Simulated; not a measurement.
**A Hubbard U under G0W0: BaZnPF (P4/nmm)**

Wanted: the sensitivity of G0W0 for BaZnPF (P4/nmm) to the U on Zn d.

Program: an electronic-structure code. Level of theory: G0W0 on a series of starts, plane waves, PAW. Results are calculated unless marked as measured.

## (1) The starting structure

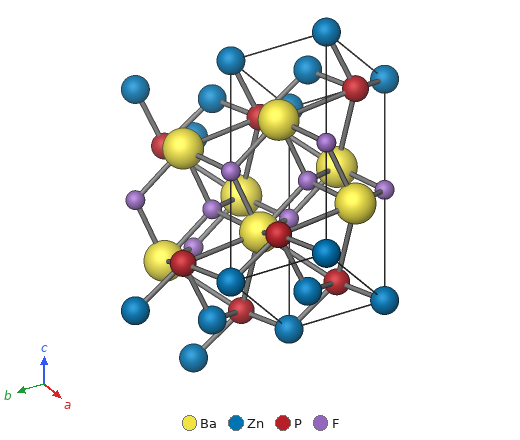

Start, viewed from a free direction; barium yellow, zinc blue, phosphorus red, fluorine purple. 1×2×1 cells are drawn. Some periodic images of atoms are drawn too.

The cell and positions come from the Crystallography Open Database and are kept as given unless a step says otherwise. Spin-orbit coupling is left out unless a step names it.

## (2) Start PBE

Now the one-shot GW correction: screening in the RPA, then the self-energy of the levels asked for. This step takes PAW set soft_1 files.

This step: G0W0 on PBE, plane waves, PAW; PAW set soft_1.

Input file input.yaml:

```yaml
crystal:
  lattice:
    - [4.15634, 0.0, 0.0]
    - [0.0, 4.15634, 0.0]
    - [0.0, 0.0, 9.45743]
  atoms:
    - { symbol: Ba, position: [0.5, 0.0, 0.33177] }
    - { symbol: Ba, position: [0.0, 0.5, 0.66823] }
    - { symbol: Zn, position: [0.5, 0.5, 0.0] }
    - { symbol: Zn, position: [0.0, 0.0, 0.0] }
    - { symbol: P, position: [0.0, 0.5, 0.1491] }
    - { symbol: P, position: [0.5, 0.0, 0.8509] }
    - { symbol: F, position: [0.5, 0.5, 0.5] }
    - { symbol: F, position: [0.0, 0.0, 0.5] }
kpoints:
  mp_grid: { grid: [4, 4, 2] }
hamiltonian:
  xc: pbe
  pseudopotentials: { kind: paw, paw: { folder: soft_1 } }
scf:
  occupations: { method: fixed }
gw:
  n_empty_bands: 681
  ecut_chi: 150.0
  qp_bands: [v2, c2]
  qp_kpoints: band_edges
  screening: { model: contour_deformation }
```

Command:

```bash
> dft run input.yaml --threads 2 --pin off --max-ram 92160MiB --backend cuda --events-out ev --progress --plain --runs-dir out --devices 1 --max-vram 13GiB
```

Numbers of over 12 decimals in the logs are rounded to 6 here.

Log:

```text
GPUs: using 1 of 1 available (devices: 1).
Engine: dft, x86_64-unknown-linux-gnu
Pseudopotentials: kind: paw
Pseudopotential: Ba, paw, valence charge 10, recommended cutoff 420 eV (normal), soft_1/Ba.paw
Pseudopotential: Zn, paw, valence charge 12, recommended cutoff 420 eV (normal), soft_1/Zn.paw
Pseudopotential: P, paw, valence charge 5, recommended cutoff 420 eV (normal), soft_1/P.paw
Pseudopotential: F, paw, valence charge 7, recommended cutoff 420 eV (normal), soft_1/F.paw
Functional definition: PBE
  parameter kappa = 0.804
  parameter beta = 0.066725
  exchange = pbe_x(kappa = kappa, mu = beta*pi^2/3)
  correlation = pbe_c(beta = beta)
device memory: the entry about to start is reckoned to put 1.4 GiB on a device that reports 47.2 GiB free (of which the cap on the GPU budget leaves the run 13.0 GiB)
GPU FFT provider: cuFFT
GPU libraries: cuBLAS 13.8.2, cuFFT 12.4.0, cuSOLVER 12.3.4
Crystal: 8 atoms, lattice volume = 163.379 Å³
Basis set: ecut = 420 eV, 3159 PW (Γ)
Bands: 42, of which v1, the nominal top of the filled ones, is band 34 counted from 1 (33 counted from 0)
Symmetry: 16 space group operations
Space group: P4/nmm (ITA 129), of the structure as read, at distance tolerance 5.5e-5 Å
k-points: 12 of 32
Non-local potential: Ba, projectors of the file, l = 0: 3, l = 1: 2, l = 2: 2, l = 3: 2
Non-local potential: Zn, projectors of the file, l = 0: 2, l = 1: 2, l = 2: 3, l = 3: 1
Non-local potential: P, projectors of the file, l = 0: 2, l = 1: 2, l = 2: 1
Non-local potential: F, projectors of the file, l = 0: 2, l = 1: 2, l = 2: 1
PAW form: soft (Blöchl's): semilocal exchange-correlation on the pseudo side does not see the compensation charge
PAW one-centre angular grid: Ba, 194 points (default); XC on 64 Gauss nodes
PAW one-centre angular grid: Zn, 590 points (default); XC on 64 Gauss nodes
PAW one-centre angular grid: P, 110 points (default); XC on 64 Gauss nodes
PAW one-centre angular grid: F, 110 points (default); XC on 64 Gauss nodes
Initial density: superposition of atomic densities (chi_scale 0.1, normalization cell, long waves 94 % of neutral atoms (reshape's long-wave potential 1.94 eV rms, cloud 3.22 Å wide))
Initial wavefunctions: pseudopotential atomic-orbital guess
GPU buffer pool allocated for 57600 grid points (all kernels)
GPU transforms: local potential and band sums: pruned to the plane-wave sphere, on 27×27×64
Functional: x = pbe(κ = 0.804, μ = 0.219515), c = pbe(β = 0.066725)
SCF iter   1: F=—  HF=-21730.007393 eV  |F-HF|=—  |Δ(HF+E_count)|=         —  Δρ=4.95e-1  dr2=1.13e3  ethr=3.10e-3  ⟨swp⟩=5.9  Hψ=2268  notcnv=0  defer=62
preconditioner: auto → Resta (q_TF=auto, 2.357 Å⁻¹)  ε∞=5.1  [insulator: Δε(μ)=0.047 eV  Ē_g=11.546 eV  n_scr=38 (ndim 8)  ℏωp=23.2 eV  f_vac=0.000  ε∞_Penn≈5.1]
SCF iter   2: F=—  HF=-21748.906903 eV  |F-HF|=—  |Δ(HF+E_count)|=    1.89e1  Δρ=4.05e-1  dr2=5.51e2  ethr=3.10e-3  ⟨swp⟩=8.7  Hψ=3853  notcnv=0  defer=59
SCF iter   3: F=—  HF=-21687.203526 eV  |F-HF|=—  |Δ(HF+E_count)|=    6.17e1  Δρ=1.74e-1  dr2=3.79e1  ethr=3.10e-3  ⟨swp⟩=6.3  Hψ=2124  notcnv=0  defer=61
SCF iter   4: F=—  HF=-21679.424907 eV  |F-HF|=—  |Δ(HF+E_count)|=    7.78e0  Δρ=9.70e-2  dr2=1.57e1  ethr=3.10e-3  ⟨swp⟩=3.5  Hψ=1126  notcnv=0  defer=65
SCF iter   5: F=—  HF=-21675.524377 eV  |F-HF|=—  |Δ(HF+E_count)|=    3.90e0  Δρ=1.84e-2  dr2=1.43e0  ethr=3.10e-3  ⟨swp⟩=4.0  Hψ=1270  notcnv=0  defer=61
SCF iter   6: F=—  HF=-21675.466736 eV  |F-HF|=—  |Δ(HF+E_count)|=   5.76e-2  Δρ=1.87e-2  dr2=1.31e0  ethr=2.10e-3  ⟨swp⟩=2.7  Hψ=855  notcnv=0  defer=65
SCF iter   7: F=—  HF=-21675.229168 eV  |F-HF|=—  |Δ(HF+E_count)|=   2.38e-1  Δρ=7.75e-3  dr2=2.61e-1  ethr=1.92e-3  ⟨swp⟩=3.0  Hψ=702  notcnv=0  defer=70
SCF iter   8: F=—  HF=-21675.181220 eV  |F-HF|=—  |Δ(HF+E_count)|=   4.79e-2  Δρ=3.53e-3  dr2=6.60e-2  ethr=3.84e-4  ⟨swp⟩=2.8  Hψ=743  notcnv=0  defer=72
[...]
device memory: the entry about to start is reckoned to put 4.3 GiB on a device that reports 50.4 GiB free (of which the cap on the GPU budget leaves the run 13.0 GiB)
NSCF: frozen V_eff on 12 k-points
G₀W₀ screening: q 1/12
[... further progress lines ...]
SCF converged after 14 iterations
Free energy (F): -21675.163090 eV
Harris-Foulkes:  -21675.163090 eV  (|F-HF|=8.66e-8)
Internal energy: -21675.163090 eV  (E = F + TS)
E sigma→0 (E₀):  -21675.163090 eV
Fermi energy:    8.492344 eV
--- Per-component energies (eV) ---
  E_band       = -39.176458
  E_kinetic    = 1147.524045
  E_local      = -6444.984110  (includes V_loc(G=0)·N_el)
  E_nonlocal   = 2063.862890
  E_hartree    = 2479.308278
  E_xc         = -855.529437
  E_vxc        = -681.095643  (∫ρ·V_xc dr)
  E_paw        = -15711.288806  (= ΣΔE_a)
  E_vpaw       = -1083.114505  (= ΣTr[D̂ρ^β])
  E_aug_tail   = 0.000847  (compensation charges beyond the density's cutoff)
  E_ewald      = -4354.056797
  E_smearing   = -0.000000  (= −TS)
  E_closure    = 0.000000  (closes the sum)
  Σ components = -21675.163090   (vs F -21675.163090, Δ=0.00e0)
--- Band table (eV; the first three rows and the last of 12) ---
  k-point 0: bands = [... 30 lower, 6.3017, 7.9497, 8.4923, 8.4923, 8.9169, 10.1166, 10.7925, 10.9150, ... 4 higher]
  k-point 1: bands = [... 30 lower, 6.3001, 7.6929, 8.4865, 8.4865, 9.0222, 10.2518, 10.3402, 11.4957, ... 4 higher]
  k-point 2: bands = [... 30 lower, 6.7118, 7.2571, 7.9723, 8.2658, 9.9655, 11.0607, 11.2548, 11.9465, ... 4 higher]
  k-point 11: bands = [... 30 lower, 6.0887, 6.0887, 6.1002, 6.1002, 11.1967, 11.1967, 11.7670, 11.7670, ... 4 higher]
--- G₀W₀: contour deformation, 8 samples at zero and on the imaginary axis and 2 off it, 32 q-points, 681 empty bands' worth ---
  eigenvalues of the whole cell's RPA ε∞ on this k-mesh (on a slab, of 1 + 4πα/V) = 4.5064, 10.0704, 10.0704; static W/v taken at q = 0 is 0.116403
  bands read: the sum over 715 bands ends inside a degenerate multiplet in 7 slots, whose members it reads at an even weight; the widest, k=1: bands 715 to 716 (counted from 1) at 1/2 each
  gw.qp_kpoints: band_edges: 8 of 12 stored k-points solved, in 1 pass; an edge of the gap read off the rows below is read off those points alone
    valence top: of the k-points left out ik 7 came nearest to being solved in a further pass, in band 34 (counted from 1, as in the quasiparticle table): it holds the edge there only if its correction is more favourable than any solved in that band by at least 0.808 eV; those differ by 0.057 eV
    conduction bottom: of the k-points left out ik 8 came nearest to being solved in a further pass, in band 36 (counted from 1, as in the quasiparticle table): it holds the edge there only if its correction is more favourable than any solved in that band by at least 2.112 eV; those differ by 0.158 eV
    ik  band        ε_KS         Σx   Σc(E_QP)       V_xc       Z   E_QP_lin       E_QP  E_QP is
     0    33      8.4923   -18.1331     1.4563   -16.0471  0.7533     7.8564     7.8626  root
     0    34      8.4923   -18.1331     1.4563   -16.0471  0.7533     7.8564     7.8626  root
     0    35      8.9169    -9.2376    -3.6047   -13.1019  0.7816     9.1773     9.1765  root
     0    36     10.1166    -8.7832    -3.6149   -12.5042  0.7847    10.2229    10.2227  root
     1    33      8.4865   -18.0946     1.4512   -16.0131  0.7534     7.8500     7.8562  root
     1    34      8.4865   -18.0946     1.4512   -16.0131  0.7534     7.8500     7.8562  root
     1    35      9.0222    -9.6648    -3.5974   -13.5411  0.7795     9.3020     9.3011  root
     1    36     10.2518    -8.3638    -3.7402   -12.2218  0.7839    10.3698    10.3696  root
     2    33      7.9723   -16.7989     1.5466   -14.5905  0.7505     7.3025     7.3105  root
     2    34      8.2658   -17.8492     1.5024   -15.7119  0.7523     7.6244     7.6309  root
     2    35      9.9655    -8.6408    -3.7743   -12.6309  0.7820    10.1820    10.1812  root
     2    36     11.0607    -8.1255    -4.0891   -12.4753  0.7736    11.3226    11.3215  root
     3    33      7.9942   -16.8671     1.5310   -14.6695  0.7507     7.3195     7.3275  root
     3    34      8.2448   -17.7213     1.4855   -15.5993  0.7524     7.6017     7.6083  root
[...]
10    36     11.0602    -9.1151    -3.6622   -12.9788  0.7815    11.2623    11.2617  root
    11    33      6.1002   -15.6355     2.0829   -12.8748  0.7292     5.4073     5.4226  root
    11    34      6.1002   -15.6355     2.0829   -12.8748  0.7292     5.4073     5.4226  root
    11    35     11.1967    -8.4219    -3.8399   -12.4214  0.7811    11.3567    11.3562  root
    11    36     11.1967    -8.4219    -3.8399   -12.4214  0.7811    11.3567    11.3562  root
```

The job ended after 37 s (1 × NVIDIA H100 80GB HBM3 (shared by 6 runs) with 2 threads of AMD EPYC 7R13 (Zen 3), shared host; peak memory 2.7 GiB; 60 s of CPU time).

This step gave:

- bands summed: 715
- RPA ε∞ on this mesh (eigenvalues): 4.506, 10.07, 10.07
- plane waves in the screening matrix: 675
- q-points in the mesh: 32
- G0W0 gap on the mesh: 1.314 eV
- k of the valence top: 0, 0, 0
- k of the conduction bottom: 0, 0, 0
- starting gap on the mesh: 0.4246 eV
- Z at the valence top: 0.7533
- Z at the conduction bottom: 0.7816
- least direct G0W0 gap on the computed points: 1.314 eV

The gap on the mesh goes from 0.42 eV to 1.31 eV, a correction of +0.89 eV. Between the two edge states, bare exchange in place of the xc potential would open the gap by 5.95 eV, and correlation takes back 5.06 eV.

## (3) Start PBE+U(Zn-d,2)

A Hubbard term shifts the chosen shell in the start, and with it the screening and the orbitals.

This step: G0W0 on PBE+U, plane waves, PAW; PAW set soft_1.

input.yaml, as its differences from that of step 2:

```diff
@@ -18,2 +18,5 @@
   xc: pbe
+  hubbard:
+    projectors: ortho-atomic
+    sites: [{ species: Zn, l: d, u_eff: 2.0 }]
   pseudopotentials: { kind: paw, paw: { folder: soft_1 } }
```

Log:

```text
GPUs: using 1 of 1 available (devices: 1).
[...]
GPU FFT provider: cuFFT
GPU libraries: cuBLAS 13.8.2, cuFFT 12.4.0, cuSOLVER 12.3.4
Crystal: 8 atoms, lattice volume = 163.379 Å³
Basis set: ecut = 420 eV, 3159 PW (Γ)
Bands: 42, of which v1, the nominal top of the filled ones, is band 34 counted from 1 (33 counted from 0)
Symmetry: 16 space group operations
[...]
k-points: 12 of 32
[...]
GPU buffer pool allocated for 57600 grid points (all kernels)
[...]
SCF iter   1: F=—  HF=-21727.212055 eV  |F-HF|=—  |Δ(HF+E_count)|=         —  Δρ=4.88e-1  dr2=1.07e3  ethr=3.10e-3  ⟨swp⟩=5.8  Hψ=2237  notcnv=0  defer=60
[...]
SCF iter  14: F=-21675.120526 eV  HF=-21675.120526 eV  |F-HF|=1.63e-8  |Δ(HF+E_count)|=   4.37e-8  Δρ=5.71e-6  dr2=3.02e-8  ethr=1.47e-10  ⟨swp⟩=15.2  Hψ=2629  notcnv=0
SCF 1 converged in 14 iterations: F = -21675.120526 eV  dr2 = 3.02e-8
[...]
Occupation matrices written to <dir>
[...]
0    33      8.4690   -17.7475     1.3810   -15.7553  0.7543     7.8521     7.8578  root
     0    34      8.4690   -17.7475     1.3810   -15.7553  0.7543     7.8521     7.8578  root
     0    35      8.9230    -9.1115    -3.6231   -13.0034  0.7828     9.1926     9.1918  root
     0    36     10.1149    -8.6005    -3.6437   -12.3563  0.7859    10.2273    10.2271  root
     1    33      8.4632   -17.7095     1.3760   -15.7216  0.7543     7.8457     7.8514  root
     1    34      8.4632   -17.7095     1.3760   -15.7216  0.7543     7.8457     7.8514  root
     1    35      9.0294    -9.5435    -3.6150   -13.4470  0.7807     9.3188     9.3178  root
     1    36     10.2520    -8.2199    -3.7622   -12.1043  0.7850    10.3745    10.3742  root
[...]
11    33      6.0933   -15.4650     2.0427   -12.7495  0.7301     5.4055     5.4204  root
    11    34      6.0933   -15.4650     2.0427   -12.7495  0.7301     5.4055     5.4204  root
    11    35     11.1958    -8.3183    -3.8557   -12.3379  0.7820    11.3602    11.3597  root
    11    36     11.1958    -8.3183    -3.8557   -12.3379  0.7820    11.3602    11.3597  root
[key lines of the parts left out:]
SCF converged after 14 iterations
Free energy (F): -21675.120526 eV
Fermi energy:    8.469032 eV
```

Elapsed: 46 s, on 1 × NVIDIA H100 80GB HBM3 (shared by 6 runs) with 2 threads; peak memory 2.8 GiB.

This step gave:

* bands summed: 715
* RPA ε∞ on this mesh (eigenvalues): 4.499, 9.952, 9.952
* plane waves in the screening matrix: 675
* q-points in the mesh: 32
* G0W0 gap on the mesh: 1.334 eV
* k of the valence top: 0, 0, 0
* k of the conduction bottom: 0, 0, 0
* starting gap on the mesh: 0.4540 eV
* Z at the valence top: 0.7543
* Z at the conduction bottom: 0.7828
* least direct G0W0 gap on the computed points: 1.334 eV

Against the run with 4×4×2 mesh, 681 empty bands, screening to 150 eV, PAW set soft_1 files on PBE, the gap moves by +0.02 eV, while the start moved by +0.03 eV.

## (4) Start PBE+U(Zn-d,5)

input.yaml, as its differences from that of step 3:

```diff
@@ -20,3 +20,3 @@
     projectors: ortho-atomic
-    sites: [{ species: Zn, l: d, u_eff: 2.0 }]
+    sites: [{ species: Zn, l: d, u_eff: 5.0 }]
   pseudopotentials: { kind: paw, paw: { folder: soft_1 } }
```

Log:

```text
GPUs: using 1 of 1 available (devices: 1).
[...]
GPU FFT provider: cuFFT
GPU libraries: cuBLAS 13.8.2, cuFFT 12.4.0, cuSOLVER 12.3.4
Crystal: 8 atoms, lattice volume = 163.379 Å³
Basis set: ecut = 420 eV, 3159 PW (Γ)
Bands: 42, of which v1, the nominal top of the filled ones, is band 34 counted from 1 (33 counted from 0)
Symmetry: 16 space group operations
[...]
k-points: 12 of 32
[...]
1    36     10.2523    -8.0504    -3.7871   -11.9642  0.7862    10.3792    10.3789  root
[...]
11    33      6.0953   -15.3828     2.1548   -12.5477  0.7251     5.4000     5.4150  root
    11    34      6.0953   -15.3828     2.1548   -12.5477  0.7251     5.4000     5.4150  root
    11    35     11.1945    -8.1929    -3.8742   -12.2355  0.7831    11.3634    11.3630  root
    11    36     11.1945    -8.1929    -3.8742   -12.2355  0.7831    11.3634    11.3630  root
[key lines of the parts left out:]
SCF converged after 14 iterations
Free energy (F): -21675.065786 eV
Fermi energy:    8.442198 eV
```

Elapsed: 39 s, on 1 × NVIDIA H100 80GB HBM3 (shared by 6 runs) with 2 threads; peak memory 2.8 GiB; 64 s of CPU time.

Numbers from this step:

- bands summed: 715
- RPA ε∞ on this mesh (eigenvalues): 4.490, 9.813, 9.813
- plane waves in the screening matrix: 675
- G0W0 gap on the mesh: 1.364 eV
- k of the valence top: 0, 0, 0
- k of the conduction bottom: 0, 0, 0
- starting gap on the mesh: 0.4889 eV
- least direct G0W0 gap on the computed points: 1.364 eV

Against the run with 4×4×2 mesh, 681 empty bands, screening to 150 eV, PAW set soft_1 files on PBE+U(Zn-d,2), the gap moves by +0.03 eV, while the start moved by +0.03 eV.

## (5) Start PBE+U(Zn-d,6)

input.yaml, as its differences from that of step 4:

```diff
@@ -20,3 +20,3 @@
     projectors: ortho-atomic
-    sites: [{ species: Zn, l: d, u_eff: 5.0 }]
+    sites: [{ species: Zn, l: d, u_eff: 6.0 }]
   pseudopotentials: { kind: paw, paw: { folder: soft_1 } }
```

Log:

```text
GPUs: using 1 of 1 available (devices: 1).
[...]
GPU FFT provider: cuFFT
GPU libraries: cuBLAS 13.8.2, cuFFT 12.4.0, cuSOLVER 12.3.4
Crystal: 8 atoms, lattice volume = 163.379 Å³
Basis set: ecut = 420 eV, 3159 PW (Γ)
Bands: 42, of which v1, the nominal top of the filled ones, is band 34 counted from 1 (33 counted from 0)
Symmetry: 16 space group operations
[...]
k-points: 12 of 32
[...]
1    36     10.2523    -8.0032    -3.7939   -11.9249  0.7866    10.3803    10.3800  root
[...]
11    33      6.0963   -15.3819     2.1521   -12.5474  0.7255     5.3992     5.4139  root
    11    34      6.0963   -15.3819     2.1521   -12.5474  0.7255     5.3992     5.4139  root
    11    35     11.1941    -8.1573    -3.8793   -12.2062  0.7834    11.3642    11.3637  root
    11    36     11.1941    -8.1573    -3.8793   -12.2062  0.7834    11.3642    11.3637  root
[key lines of the parts left out:]
SCF converged after 14 iterations
Free energy (F): -21675.049539 eV
Fermi energy:    8.434869 eV
```

It took 53 s on 1 × NVIDIA H100 80GB HBM3 (shared by 6 runs) with 2 threads; peak memory 2.8 GiB.

This step gave:

* bands summed: 715
* RPA ε∞ on this mesh (eigenvalues): 4.488, 9.775, 9.775
* plane waves in the screening matrix: 675
* G0W0 gap on the mesh: 1.374 eV
* k of the valence top: 0, 0, 0
* k of the conduction bottom: 0, 0, 0
* starting gap on the mesh: 0.4987 eV
* least direct G0W0 gap on the computed points: 1.374 eV

Against the run with 4×4×2 mesh, 681 empty bands, screening to 150 eV, PAW set soft_1 files on PBE+U(Zn-d,5), the gap moves by +0.010 eV.

## (6) The series

All with 4×4×2 mesh, 681 empty bands, screening to 150 eV, PAW set soft_1 files. Times are wall times on 1 × NVIDIA H100 80GB HBM3 (shared by 6 runs) with 2 threads of AMD EPYC 7R13 (Zen 3), shared host, good to a factor of about two.

```
U on Zn d (eV)  starting gap (eV)  G0W0 gap (eV)  shift (eV)  mean RPA ε∞  time
             0               0.42           1.31       +0.89         8.22  37 s
             2               0.45           1.33       +0.88         8.13  46 s
             5               0.49           1.36       +0.88         8.04  39 s
             6               0.50           1.37       +0.88         8.01  53 s
```

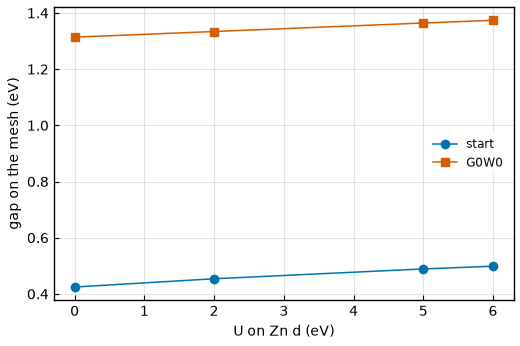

Starting and G0W0 gaps against the U on Zn d.

## (7) Summary of results

```json
{"PBE": "start 0.42 eV, G0W0 1.31 eV", "PBE+U(Zn-d,2)": "start 0.45 eV, G0W0 1.33 eV", "PBE+U(Zn-d,5)": "start 0.49 eV, G0W0 1.36 eV", "PBE+U(Zn-d,6)": "start 0.50 eV, G0W0 1.37 eV", "known limits": "not at the basis limit; d shell near the gap, gap tends to lie low; no spin-orbit coupling; coarse k mesh"}
```

In words: From 0 to 6 eV the starting gap changes by +0.07 eV and the G0W0 gap by +0.06 eV, while the mean ε∞ goes from 8.22 to 8.01. The correction stays positive over the whole series, so no start here reproduces itself. Bands and cutoff are finite, so the gap is not at the basis limit. The miss can reach some tenths of an eV and take either sign; the mesh is an error of its own. The 4×4×2 mesh is coarse for this cell (its supercell is 17 Å along the shortest edge). The RPA ε∞ on it, from the PBE start, is 4.51 and 10.07; such meshes misread the long-range screening, most where the gap is narrow. A d shell, filled or nearly so, lies near the gap. One-shot GW converges very slowly in bands there, not always from below, and on a semilocal start the gap tends to come out low; starts rich in exact exchange can overshoot instead. The many-body steps are scalar-relativistic: spin-orbit coupling is not in them.

[Paths, hosts, dates, memory and timing lines, banners, echoed tables and standing remarks are left out of the program output.]

[Logs are printed without paths, hosts, clocks, repeated set-up lines and the standing remarks that a program may print on its own settings, such as how far it seeks lower states.]

[Runs of the session that timed out or met a known fault of the program may be left out.]

[Cells called generated may have been cut or substituted from an entry of the Crystallography Open Database or the Materials Project.]

[Hosts, paths, dates, database ids (printed as entryN), source tags and the programs' standing remarks are cut or masked in the printed files.]
